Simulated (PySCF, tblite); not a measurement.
# C21H21P: NMR shifts, part 1 of 2

Wanted: NMR shifts for C21H21P (`c1ccc(CCCP(c2ccccc2)c2ccccc2)cc1`).

Computed with tblite 0.8.0 and PySCF 2.14.0 and routines of our own; the level stands in each step. Atoms count from 0.

**What was measured.**

From supporting information or article, doi 10.1039/d2dt02654f, for a solution: 31P shift of P7 in CDCl3 against 85 % H3PO4 -16.6 ppm.

The results are compared with them further down.

## (1) The system as given

43 atoms, charge 0, multiplicity 1; geometry from: force field, distance geometry or constructed start.

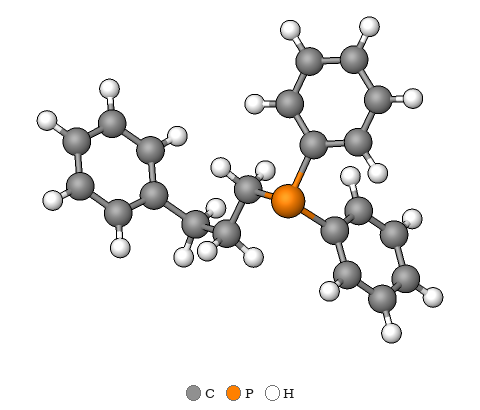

The starting geometry (carbon grey, phosphorus orange, hydrogen white).

## (2) Optimising the geometry with GFN2-xTB

The job: settings as JSON, then the geometry in Å.

```
{"job": {"kind": "relax", "xc": "GFN2-xTB", "basis": "xTB"}, "charge": 0, "multiplicity": 1}
C      5.412600     0.729400     1.469600
C      5.336600    -0.304500     0.537600
C      4.220300    -1.134400     0.500800
C      3.144900    -0.920500     1.375500
C      1.923000    -1.809700     1.329800
C      1.065900    -1.610900     0.065900
C      0.460300    -0.204200    -0.018000
P     -0.649700    -0.005600    -1.481900
C     -2.038800    -1.106200    -1.028000
C     -2.381900    -2.157700    -1.889700
C     -3.428500    -3.029400    -1.583400
C     -4.152700    -2.860300    -0.403700
C     -3.831200    -1.816800     0.468800
C     -2.777600    -0.947300     0.151800
C     -1.386300     1.658400    -1.246900
C     -0.695100     2.692200    -0.598700
C     -1.267600     3.960600    -0.456500
C     -2.540100     4.210900    -0.963900
C     -3.232700     3.208200    -1.622500
C     -2.653000     1.942200    -1.769800
C      3.223600     0.124400     2.313100
C      4.350800     0.946100     2.354700
H      6.287600     1.377300     1.512200
H      6.159400    -0.479700    -0.145700
H      4.178200    -1.936700    -0.227400
H      1.297600    -1.652100     2.220400
H      2.255700    -2.851600     1.374600
H      1.665800    -1.812300    -0.828600
H      0.275200    -2.366100     0.085800
H      1.273100     0.522400    -0.110000
H     -0.073300     0.026100     0.910500
H     -1.829700    -2.307800    -2.816900
H     -3.676900    -3.838300    -2.263300
H     -4.963800    -3.536200    -0.159600
H     -4.392100    -1.677400     1.378300
H     -2.553900    -0.135000     0.842300
H      0.309200     2.543600    -0.219600
H     -0.714500     4.750000     0.044100
H     -2.982700     5.195400    -0.850600
H     -4.224900     3.404400    -2.032600
H     -3.218600     1.175700    -2.303300
H      2.416700     0.296400     3.012200
H      4.410000     1.754000     3.075700
```

On the command line:

```console
> OMP_NUM_THREADS=4 python large_run.py task.json out
```

This one command runs all jobs of the session in turn.

What it wrote:

```text
step      E/eV     max force
  0   -1582.25518    0.997
  1   -1582.32583    0.455
  2   -1582.35733    0.259
  3   -1582.37181    0.228
  4   -1582.37776    0.165
  5   -1582.38334    0.112
  6   -1582.38736    0.125
  7   -1582.39186    0.156
  8   -1582.39672    0.163
  9   -1582.40180    0.141
 10   -1582.40607    0.133
 11   -1582.40957    0.092
 12   -1582.41118    0.082
 13   -1582.41427    0.106
 14   -1582.41504    0.099
 15   -1582.41646    0.054
 16   -1582.41737    0.057
 17   -1582.41845    0.069
 18   -1582.41947    0.069
 19   -1582.42051    0.049
 20   -1582.42160    0.068
 21   -1582.42298    0.078
 22   -1582.42457    0.095
 23   -1582.42594    0.071
 24   -1582.42683    0.057
 25   -1582.42749    0.052
 26   -1582.42824    0.066
 27   -1582.42903    0.064
 28   -1582.42963    0.037
 29   -1582.43002    0.031
 30   -1582.43039    0.053
 31   -1582.43091    0.072
 32   -1582.43155    0.066
 33   -1582.43218    0.043
 34   -1582.43271    0.039
 35   -1582.43321    0.053
 36   -1582.43375    0.066
 37   -1582.43431    0.054
 38   -1582.43490    0.055
 39   -1582.43551    0.052
 40   -1582.43612    0.055
 41   -1582.43667    0.059
 42   -1582.43717    0.042
 43   -1582.43770    0.041
 44   -1582.43834    0.044
 45   -1582.43897    0.042
 46   -1582.43944    0.033
 47   -1582.43974    0.030
 48   -1582.44002    0.031
 49   -1582.44036    0.031
 50   -1582.44072    0.037
 51   -1582.44108    0.030
 52   -1582.44144    0.035
 53   -1582.44187    0.045
 54   -1582.44235    0.045
 55   -1582.44279    0.032
 56   -1582.44315    0.034
 57   -1582.44347    0.032
 58   -1582.44377    0.029
 59   -1582.44401    0.023
 60   -1582.44415    0.019
```

The steps of the relaxation:

```tsv
step	energy from step 0 (eV)	largest force (eV/Å)
0	0.0000	0.9972
1	-0.0706	0.4547
2	-0.1021	0.2592
3	-0.1166	0.2278
4	-0.1226	0.1653
5	-0.1282	0.1119
6	-0.1322	0.1256
7	-0.1367	0.1560
8	-0.1415	0.1629
12	-0.1560	0.0822
16	-0.1622	0.0565
21	-0.1678	0.0774
25	-0.1723	0.0519
29	-0.1748	0.0311
34	-0.1775	0.0388
38	-0.1797	0.0552
42	-0.1820	0.0420
47	-0.1846	0.0293
51	-0.1859	0.0294
56	-0.1880	0.0344
57	-0.1883	0.0316
58	-0.1886	0.0293
59	-0.1888	0.0227
60	-0.1890	0.0191
```

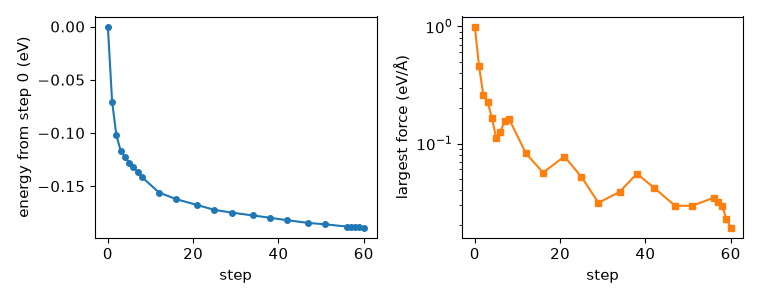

Energy and largest force along the relaxation.

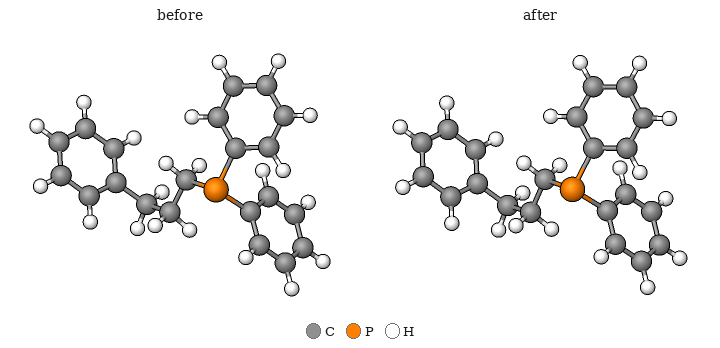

Before and after, at one scale.

Close pairs (by a distance rule), those that changed most:

```tsv
bond	before (Å)	after (Å)	change (Å)
C12–C13	1.402	1.382	-0.021
C18–C19	1.400	1.381	-0.019
C3–C20	1.406	1.388	-0.018
C6–P7	1.848	1.865	+0.017
C0–C21	1.399	1.384	-0.016
C15–C16	1.399	1.384	-0.015
C8–C9	1.402	1.389	-0.013
C2–C3	1.403	1.390	-0.013
```

The final coordinates are the input of the step that follows.

## (3) Optimising the geometry at PBE0-D3(BJ)/def2-SVP

The job: settings as JSON, then the geometry in Å.

```
{"job": {"xc": "PBE0", "basis": "def2-SVP", "d3": "d3bj", "grid": 1, "kind": "geom"}, "charge": 0, "multiplicity": 1}
C      5.286084     0.731387     1.389833
C      5.230435    -0.333941     0.506717
C      4.131402    -1.173178     0.499755
C      3.070401    -0.960977     1.372339
C      1.866988    -1.859524     1.335382
C      1.016358    -1.621559     0.081146
C      0.489439    -0.192094     0.013225
P     -0.528414     0.031535    -1.533659
C     -1.937712    -1.051628    -1.053819
C     -2.252556    -2.129199    -1.871535
C     -3.300412    -2.973485    -1.546873
C     -4.039102    -2.747823    -0.398349
C     -3.731092    -1.673351     0.421411
C     -2.688631    -0.827119     0.095347
C     -1.327421     1.645259    -1.194112
C     -0.665831     2.695150    -0.567707
C     -1.288641     3.922275    -0.419716
C     -2.568461     4.121741    -0.907681
C     -3.224817     3.087552    -1.555056
C     -2.605270     1.862562    -1.705437
C      3.137974     0.108238     2.255298
C      4.238221     0.947839     2.267176
H      6.144456     1.387032     1.397900
H      6.047866    -0.511100    -0.177017
H      4.096371    -2.009045    -0.184772
H      1.250302    -1.689065     2.220866
H      2.193100    -2.902641     1.345847
H      1.613071    -1.821807    -0.811968
H      0.177481    -2.323368     0.085342
H      1.332846     0.502054    -0.031457
H     -0.110463     0.041671     0.897149
H     -1.669723    -2.297622    -2.766821
H     -3.541043    -3.805827    -2.192151
H     -4.856443    -3.405932    -0.141889
H     -4.309247    -1.493800     1.316730
H     -2.464779     0.019638     0.729834
H      0.339892     2.559579    -0.196797
H     -0.769985     4.728867     0.077982
H     -3.049570     5.082287    -0.795425
H     -4.221817     3.236518    -1.943662
H     -3.112791     1.057831    -2.220289
H      2.323544     0.279954     2.945528
H      4.278701     1.772048     2.964407
```

What it wrote:

```text
step   0  E = -1152.50860768  max force = 0.010923
step   1  E = -1152.51356707  max force = 0.002320
step   2  E = -1152.51362696  max force = 0.001504
step   3  E = -1152.51372580  max force = 0.001060
step   4  E = -1152.51375178  max force = 0.000876
step   5  E = -1152.51378535  max force = 0.000723
step   6  E = -1152.51381837  max force = 0.000717
step   7  E = -1152.51385604  max force = 0.000573
step   8  E = -1152.51385943  max force = 0.000362
optimisation converged
```

Run time: 6.6 min. Hardware: 4 threads of Arm Neoverse V1, shared host; peak memory 3.2 GiB.

Step by step:

```tsv
step	energy from step 0 (eV)	largest force component (eV/Å)
0	0.0000	0.5617
1	-0.1350	0.1193
2	-0.1366	0.0773
3	-0.1393	0.0545
4	-0.1400	0.0450
5	-0.1409	0.0372
6	-0.1418	0.0369
7	-0.1428	0.0295
8	-0.1429	0.0186
```

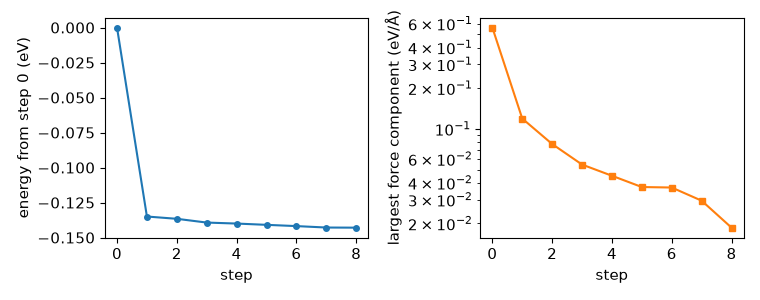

Energy and largest force along the relaxation.

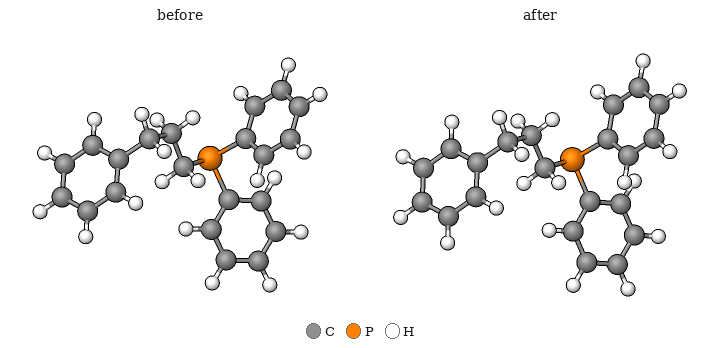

The geometry before (left) and after (right).

Distances of close pairs at the start and the end, largest changes first:

```tsv
bond	before (Å)	after (Å)	change (Å)
C2–H24	1.081	1.094	+0.013
C11–H33	1.080	1.093	+0.012
C21–H42	1.080	1.093	+0.012
C1–H23	1.080	1.093	+0.012
C20–H41	1.081	1.094	+0.012
C18–H39	1.080	1.093	+0.012
C16–H37	1.080	1.093	+0.012
C10–H32	1.080	1.093	+0.012
```

The final coordinates are the input of the step that follows.

```tsv
at the end point	value
point group (found at 0.08 Å tolerance)	C1
rotational constants (GHz, main isotopes)	0.335, 0.162, 0.120
dipole moment (D)	1.40
```

## (4) NMR shifts: GIAO PBE0/pcSseg-2

The job: settings as JSON, then the geometry in Å.

```
{"job": {"kind": "nmr", "xc": "PBE0", "basis": "pcSseg-2", "pop": true}, "charge": 0, "multiplicity": 1}
C      5.103671     1.070516     1.323181
C      5.096275    -0.061908     0.508636
C      4.023202    -0.948794     0.551956
C      2.937151    -0.725235     1.407902
C      1.756477    -1.658363     1.406868
C      0.842309    -1.475507     0.190374
C      0.267820    -0.070793     0.082137
P     -0.792264     0.139445    -1.428384
C     -2.192424    -0.971914    -0.974101
C     -2.371978    -2.145060    -1.715338
C     -3.375170    -3.054557    -1.377195
C     -4.214228    -2.794246    -0.296222
C     -4.048687    -1.622737     0.445394
C     -3.045516    -0.718143     0.109396
C     -1.548788     1.783549    -1.111647
C     -0.920132     2.776388    -0.348693
C     -1.494193     4.040723    -0.210981
C     -2.705513     4.334952    -0.831662
C     -3.339267     3.355417    -1.597792
C     -2.763863     2.096820    -1.741407
C      2.959206     0.413859     2.220514
C      4.030837     1.305172     2.180829
H      5.945411     1.766200     1.290749
H      5.935116    -0.256944    -0.164040
H      4.027193    -1.835146    -0.089428
H      1.169066    -1.505824     2.326999
H      2.109733    -2.702286     1.429361
H      1.403652    -1.712670    -0.730162
H      0.022471    -2.210816     0.249243
H      1.092861     0.656220     0.001249
H     -0.308887     0.188706     0.987386
H     -1.716322    -2.343381    -2.567943
H     -3.503891    -3.967083    -1.964430
H     -5.003138    -3.502596    -0.031754
H     -4.708394    -1.413420     1.291221
H     -2.926086     0.202596     0.687281
H      0.028809     2.570588     0.150777
H     -0.988322     4.799551     0.391221
H     -3.155580     5.324208    -0.720637
H     -4.290063     3.574716    -2.089928
H     -3.270367     1.337894    -2.344414
H      2.120848     0.602598     2.897169
H      4.027796     2.187277     2.825906
```

Level: GIAO PBE0/pcSseg-2 NMR shielding, non-relativistic, gas phase.

What it wrote:

```text
nearly dependent basis: matrix products in double precision
start: PBE on a coarse grid of 35376 points
cycle   1  E = -1153.0345877698  dE =  2.674e+00  |g| = 9.755e-01  |ddm| = 5.113e+00
cycle   2  E = -1152.6727171263  dE =  3.619e-01  |g| = 1.511e+00  |ddm| = 2.872e+00
cycle   3  E = -1153.2913381218  dE = -6.186e-01  |g| = 1.722e-01  |ddm| = 2.187e+00
cycle   4  E = -1153.2959740817  dE = -4.636e-03  |g| = 1.112e-01  |ddm| = 5.297e-01
cycle   5  E = -1153.2989527269  dE = -2.979e-03  |g| = 4.263e-02  |ddm| = 1.510e-01
cycle   6  E = -1153.2994233102  dE = -4.706e-04  |g| = 1.443e-02  |ddm| = 6.869e-02
cycle   7  E = -1153.2994740363  dE = -5.073e-05  |g| = 5.803e-03  |ddm| = 2.501e-02
final grid: 321130 points
cycle   8  E = -1153.4289383829  dE = -1.402e-02  |g| = 4.927e-02  |ddm| = 9.388e-01
cycle   9  E = -1153.4288711942  dE =  6.719e-05  |g| = 4.912e-02  |ddm| = 1.214e-01
cycle  10  E = -1153.4294692755  dE = -5.981e-04  |g| = 1.437e-02  |ddm| = 8.200e-02
cycle  11  E = -1153.4295165932  dE = -4.732e-05  |g| = 5.791e-03  |ddm| = 2.400e-02
cycle  12  E = -1153.4295255853  dE = -8.992e-06  |g| = 9.680e-04  |ddm| = 7.684e-03
cycle  13  E = -1153.4295257864  dE = -2.011e-07  |g| = 4.134e-04  |ddm| = 2.004e-03
cycle  14  E = -1153.4295258291  dE = -4.272e-08  |g| = 1.291e-04  |ddm| = 5.960e-04
cycle  15  E = -1153.4295258333  dE = -4.235e-09  |g| = 4.092e-05  |ddm| = 1.885e-04
converged SCF energy = -1153.4295258333

GIAO shielding tensors (ppm)
atom      isotropic    diamagn.    paramagn.     s11        s22        s33       span
  0 C       48.610     251.027    -202.418    -64.407     35.151    175.085    239.492
  1 C       45.372     251.832    -206.460    -69.957     33.066    173.007    242.964
  2 C       46.011     258.706    -212.694    -64.602     36.611    166.025    230.627
  3 C       30.910     256.414    -225.504    -72.950     -7.907    173.586    246.535
  4 C      142.421     245.393    -102.972    132.731    136.302    158.231     25.500
  5 C      153.254     252.227     -98.974    140.251    151.780    167.731     27.480
  6 C      150.112     265.624    -115.512    134.109    151.295    164.932     30.822
  7 P      322.131     976.114    -653.983    287.587    330.378    348.428     60.841
  8 C       29.382     264.376    -234.994    -62.183    -22.755    173.084    235.267
  9 C       35.493     258.954    -223.461    -85.547     32.247    159.780    245.327
 10 C       47.475     254.409    -206.934    -65.905     35.713    172.618    238.524
 11 C       45.146     252.037    -206.891    -68.754     29.499    174.694    243.448
 12 C       45.527     255.546    -210.019    -70.260     34.168    172.675    242.935
 13 C       39.836     261.660    -221.825    -72.917     19.488    172.936    245.854
 14 C       27.682     260.755    -233.074    -59.890    -24.950    167.886    227.776
 15 C       45.486     262.087    -216.601    -69.787     32.677    173.569    243.356
 16 C       46.704     254.996    -208.292    -68.717     36.276    172.553    241.270
 17 C       48.295     253.305    -205.010    -63.447     34.270    174.062    237.509
 18 C       47.022     252.610    -205.588    -67.327     35.109    173.284    240.611
 19 C       41.002     256.778    -215.776    -73.028     26.535    169.499    242.527
 20 C       43.902     262.886    -218.985    -68.099     42.396    157.408    225.507
 21 C       46.697     253.526    -206.828    -67.819     35.308    172.603    240.422
 22 H       23.737      25.142      -1.405     20.410     24.184     26.618      6.207
 23 H       23.606      27.377      -3.771     20.138     23.647     27.033      6.895
 24 H       23.725      35.250     -11.525     19.906     21.710     29.558      9.652
 25 H       29.079      35.495      -6.416     25.456     28.762     33.020      7.564
 26 H       28.238      31.520      -3.281     23.833     27.254     33.629      9.797
 27 H       29.616      40.681     -11.065     23.326     30.903     34.619     11.293
 28 H       30.097      39.962      -9.865     22.823     29.877     37.592     14.769
 29 H       29.411      46.322     -16.911     21.937     29.420     36.875     14.938
 30 H       29.933      46.073     -16.141     25.691     31.510     32.596      6.905
 31 H       23.093      37.540     -14.447     19.955     20.421     28.904      8.948
 32 H       23.638      28.590      -4.953     20.277     23.756     26.880      6.603
 33 H       23.649      25.450      -1.801     20.400     24.113     26.433      6.033
 34 H       23.740      31.551      -7.811     20.239     23.049     27.933      7.695
 35 H       23.870      39.878     -16.008     18.911     21.293     31.407     12.496
 36 H       23.726      42.843     -19.116     17.951     22.219     31.009     13.058
 37 H       23.725      32.610      -8.885     20.015     23.238     27.921      7.907
 38 H       23.856      25.214      -1.357     20.514     24.454     26.600      6.086
 39 H       23.888      26.272      -2.383     20.356     23.734     27.575      7.219
 40 H       23.974      34.652     -10.678     19.816     20.245     31.859     12.043
 41 H       23.782      39.461     -15.680     20.963     21.265     29.117      8.154
 42 H       23.643      30.591      -6.948     20.364     23.449     27.115      6.750
```

Run time: 3.7 min. Hardware: 4 threads of Arm Neoverse V1, shared host; peak memory 4.6 GiB.

The references, computed at this level on geometries of the same kind, shield at (ppm): 1H TMS 31.25, 13C TMS 184.1, 31P H3PO4 296.6. Their shielding less the atom's gives the shift. The references are single molecules in the gas phase, so shifts against H2O, NH3, PH3, H3PO4 or CFCl3 are not on the usual liquid scales and can be off by tens of ppm. Atoms listed in one row are averaged.

```tsv
atoms	environment	σ (ppm)	δ (ppm)	measured
C8, C14	substituted aromatic carbon	28.5	155.6	–
C3	substituted aromatic carbon	30.9	153.2	–
C9, C13, C15, C19	aromatic CH	40.5	143.7	–
C2, C20	aromatic CH	45.0	139.2	–
C1, C21	aromatic CH	46.0	138.1	–
C10, C12, C16, C18	aromatic CH	46.7	137.4	–
C11, C17	aromatic CH	46.7	137.4	–
C0	aromatic CH	48.6	135.5	–
C4	sp3 CH2 on an aromatic ring	142.4	41.7	–
C6	sp3 CH2 bonded to P	150.1	34.0	–
C5	sp3 CH2	153.3	30.9	–
H23, H42	hydrogen on an aromatic CH	23.62	7.62	–
H31, H35, H36, H40	hydrogen on an aromatic CH	23.67	7.58	–
H22	hydrogen on an aromatic CH	23.74	7.51	–
H32, H34, H37, H39	hydrogen on an aromatic CH	23.75	7.50	–
H33, H38	hydrogen on an aromatic CH	23.75	7.49	–
H24, H41	hydrogen on an aromatic CH	23.75	7.49	–
H25, H26	hydrogen on an sp3 CH2 on an aromatic ring	28.66	2.59	–
H29, H30	hydrogen on an sp3 CH2 bonded to P	29.67	1.57	–
H27, H28	hydrogen on an sp3 CH2	29.86	1.39	–
P7	phosphorus bonded to 3 C	322.1	-25.6	-16.6
```

Sources of the measured values: solution, CDCl3; supporting information or article, doi 10.1039/d2dt02654f, against 85 % H3PO4.

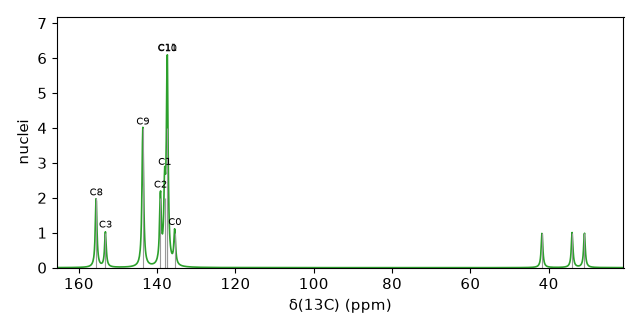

13C lines at the computed shifts, without couplings. Lines are broadened to a width of 0.50 ppm (Lorentzian).

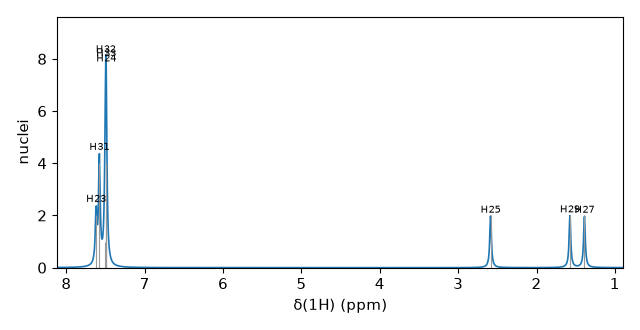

1H lines at the computed shifts, without couplings. Lines are broadened to a width of 0.02 ppm (Lorentzian).

Charges from the same density, by scheme (e):

```tsv
atoms	Mulliken	IAO	Hirshfeld	ESP fit
C0	-0.03	-0.16	-0.06	-0.20
C1, C21	0.01	-0.15	-0.05	-0.06
C2, C20	-0.19	-0.16	-0.05	-0.32
C3	0.19	0.01	0.01	0.41
C4	-0.01	-0.26	-0.07	-0.62
C5	-0.03	-0.25	-0.08	0.14
C6	-0.22	-0.44	-0.12	0.24
P7	0.14	0.51	0.16	-0.63
C8, C14	0.03	-0.20	-0.05	0.46
C9, C13, C15, C19	-0.07	-0.15	-0.05	-0.23
C10, C12, C16, C18	-0.03	-0.15	-0.05	-0.16
C11, C17	-0.02	-0.15	-0.05	-0.13
```

Mulliken charges:

C0 -0.03; C1 0.01; C2 -0.20; C3 0.19; C4 -0.01; C5 -0.03; C6 -0.22; P7 0.14; C8 -0.10; C9 -0.15; C10 -0.02; C11 -0.01; C12 -0.05; C13 0.07; C14 0.17; C15 -0.04; C16 -0.06; C17 -0.03; C18 -0.01; C19 -0.15; C20 -0.18; C21 0.01; H22 0.03; H23 0.03; H24 0.01; H25 0.03; H26 0.06; H27 0.04; H28 0.06; H29 0.07; H30 0.08; H31 0.02; H32 0.03; H33 0.03; H34 0.03; H35 0.04; H36 0.00; H37 0.03; H38 0.03; H39 0.03; H40 0.03; H41 0.00; H42 0.03

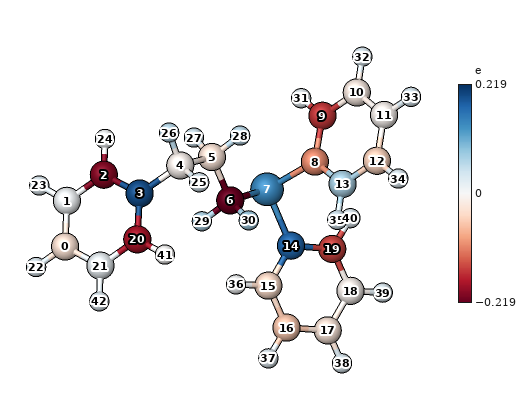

Mulliken charges, as colours on the atoms.

Mayer bond orders: C0–C1 1.39, C1–C2 1.46, C2–C3 1.38, C3–C4 0.97, C4–C5 0.93, C5–C6 0.89, C6–P7 0.88, P7–C8 1.01, C8–C9 1.43, C9–C10 1.42, C10–C11 1.41, C11–C12 1.40, C12–C13 1.45, P7–C14 0.81, C14–C15 1.24, C15–C16 1.45, C16–C17 1.42, C17–C18 1.39.

Ring of atoms C0, C1, C2, C3, C20, C21: NICS(0) -8.2, NICS(1) -9.8, NICS(1)zz -28.7 ppm (means of both faces).

Ring of atoms C8, C9, C10, C11, C12, C13: NICS(0) -7.8, NICS(1) -9.8, NICS(1)zz -28.6 ppm (means of both faces).

(Continued in part 2 of 2.)
